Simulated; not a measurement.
**Na4I2O(001) (I4/mmm bulk, 6 atomic planes (those closer than 0.6 Å count as one), 13 Å, NaI-terminated): images, spectra and barriers**

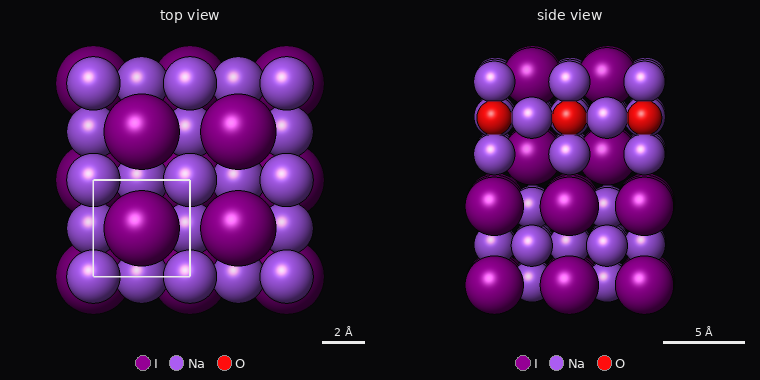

The relaxed structure from above and from the side.

All numbers here come from an electronic-structure code, DFT PBEsol, scalar-relativistic, plane waves, PAW. Cutoff 420 eV, 13 × 13 k-points, Gaussian smearing 0.05 eV, dipole correction. The slab is a cut without reconstruction beyond its cell, at the source's lattice constants, with its lower half held fixed and the rest relaxed. No spin polarisation. Spin–orbit coupling is left out; with I it can shift levels and gaps. The run couldn't confirm all of its levels under its output density. The run warns that the functional's potential is rough in the thin density of the vacuum, where the tip is; weak contrasts and barriers may feel it.

The STM signal is simulated in the Tersoff–Hamann approximation. Zero bias is put in the middle of the gap by convention. Bias windows are sharp sums over the levels of the k mesh.

```cif
data_structure
_symmetry_space_group_name_H-M 'P 1'
_symmetry_Int_Tables_number 1
_cell_length_a 4.6550
_cell_length_b 4.6550
_cell_length_c 32.8572
_cell_angle_alpha 90.000
_cell_angle_beta 90.000
_cell_angle_gamma 90.000
_cell_volume 711.98
loop_
_atom_site_label
_atom_site_type_symbol
_atom_site_fract_x
_atom_site_fract_y
_atom_site_fract_z
_atom_site_occupancy
I1 I 0.00000 0.00000 0.30435 1
Na1 Na 0.50000 0.50000 0.30939 1
Na2 Na 0.00000 0.50000 0.37872 1
Na3 Na 0.50000 0.00000 0.37872 1
O1 O 0.50000 0.50000 0.37872 1
Na4 Na 0.50000 0.50000 0.44804 1
I2 I 0.00000 0.00000 0.45309 1
I3 I 0.50000 0.50000 0.54659 1
Na5 Na 0.00000 0.00000 0.55139 1
Na6 Na 0.50000 0.00000 0.62033 1
Na7 Na 0.00000 0.50000 0.62033 1
O2 O 0.00000 0.00000 0.62011 1
Na8 Na 0.00000 0.00000 0.68816 1
I4 I 0.50000 0.50000 0.69570 1
```

The last single point, restarted from the relaxation's density, took 110 s on 2 threads of Arm Neoverse V2, on a shared host, peak memory 1.7 GiB.

### 1. One image

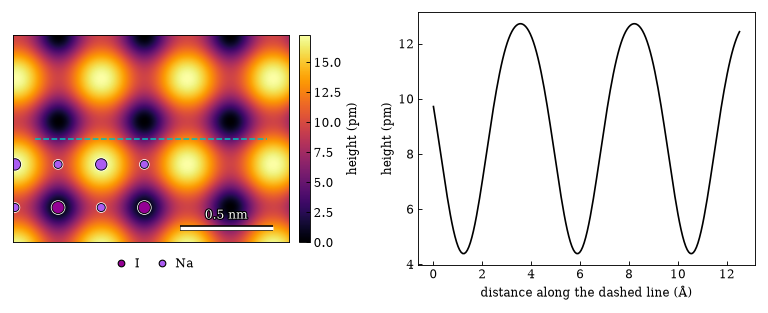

Constant-current image at a set point of 6.1 × 10⁻⁴ e/Å³ of this surface, sample bias +2.40 V. The atoms seen from above are drawn over one corner (deeper ones smaller). The right panel is the profile along the dashed line.

Question: What lies under the maxima and minima of this image?

Answer: The brightest spots lie over the top Na atoms; the darkest points are over the top I atoms. The corrugation is 17 pm at a mean tip height of 3.5 Å. So weak a contrast (17 pm) depends on the k-mesh and on the tip.

### 2. Approach curves

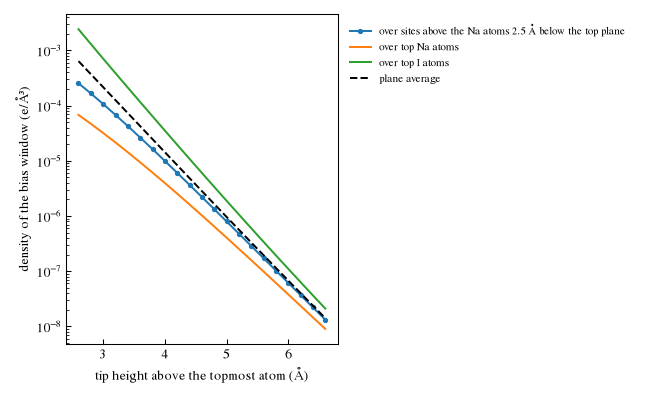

Approach curves over this surface at a sample bias of −3.20 V.

Question: How fast does the current decay, and what apparent barrier height does that imply?

Answer: Near 4 Å the plane average falls as exp(−2.71 z/Å), a factor of 15 per ångström, which gives an apparent barrier of 7.0 eV (0.952 eV Å² times the slope squared). The vacuum level lies 3.54 eV above zero bias. The highest filled states lie 4.72 eV under it. The apparent barrier is well above 4.72 eV. At 4 Å the 0.27 eV of states nearest the highest filled state carry 23 % of the density. The value exceeds even the 6.74 eV between the vacuum level and the deepest states of the window, so their depth alone doesn't explain it. States away from the zone centre decay faster, since their momentum along the surface adds to the barrier, and that may account for the rest.

### 3. Barrier map

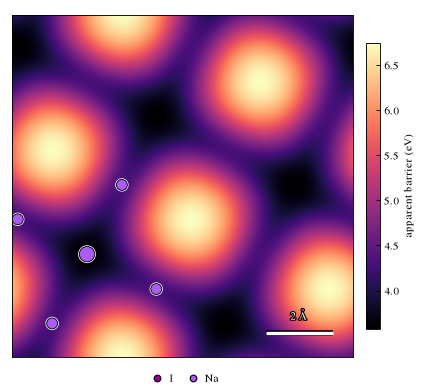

Map of the apparent barrier height, 0.952 eV Å² × (d ln I/dz)², 3.4 Å above this surface at −1.45 V; lighter colours are higher.

Question: Where is the apparent barrier highest and lowest, and over what range?

Answer: It is highest, 6.7 eV, over the top I atoms, and lowest, 3.6 eV, over the top Na atoms. The vacuum level lies 3.54 eV above zero bias, 4.72 eV above the highest filled states. The high values lie on or round the bright spots: there the density falls fastest, as the corrugation dies out with height.

### 4. Bias series

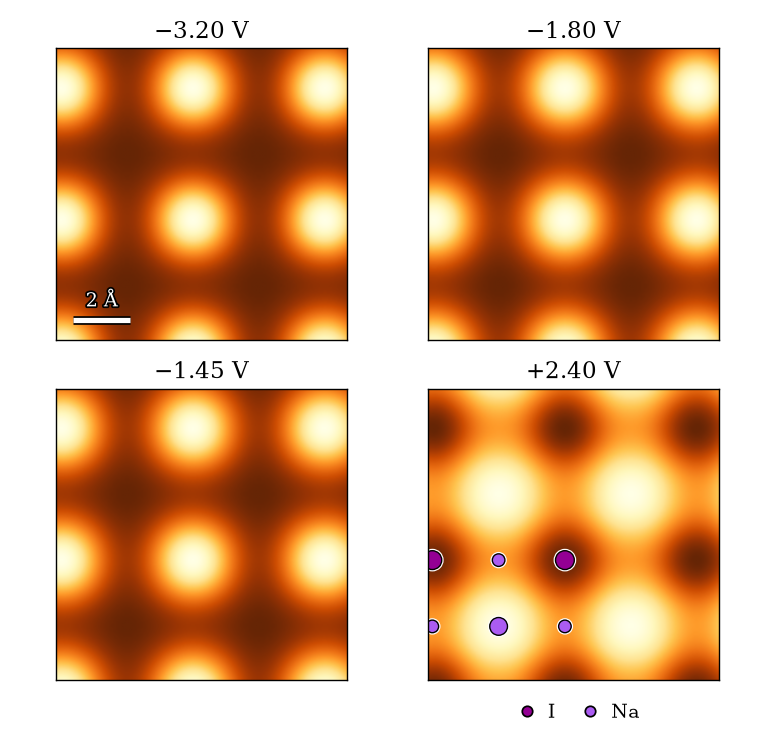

Constant-height images of this surface at 4 sample biases, each on its own colour scale; the last has the atoms seen from above drawn over one corner (deeper ones smaller).

Question: How do the images change with bias?

Answer:
| bias | height (Å) | bright/dark | brightest over |
| --- | --- | --- | --- |
| −3.20 V | 3.0 | 22 | top I atoms |
| −1.80 V | 3.0 | 9.2 | top I atoms |
| −1.45 V | 3.0 | 8.3 | top I atoms |
| +2.40 V | 3.0 | 1.4 | top Na atoms |

On its k mesh the slab has a gap of 2.36 eV, inside which this model gives no current; semilocal functionals usually make such gaps too small.
